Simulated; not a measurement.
# The crystal structure of Na₃BrO

Na₃BrO, cubic, space group Pm3̄m (No. 221), with a = 4.535 Å. The picture shows the structure after relaxing cell and atoms with r²SCAN.

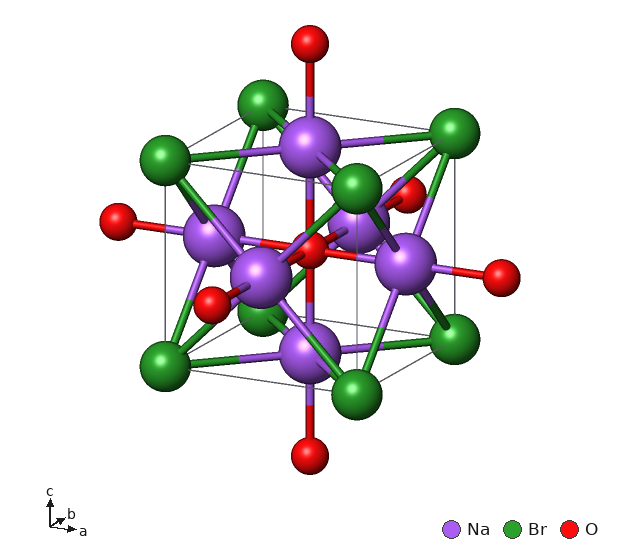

Thin lines mark the conventional cell. Atoms beyond the cell are drawn where they complete the neighbours of those inside.

## Questions

1. By how many Br or O atoms is Na surrounded, and in which shape?
2. And seen from O: to which atoms is it bound?

## Answers

1. Four Br and two O, at the corners of a distorted octahedron, two at 2.27 Å and four at 3.21 Å.
2. To six Na.

Whether Na₃BrO takes this structure at room conditions isn't tested here.

Cost of the run (cell relaxation, r2SCAN, Na3BrO, 5 atoms, k-mesh 4×4×4, cutoff 500 eV): 3.3 s of wall time on 4 threads of Arm Neoverse V1, shared host.
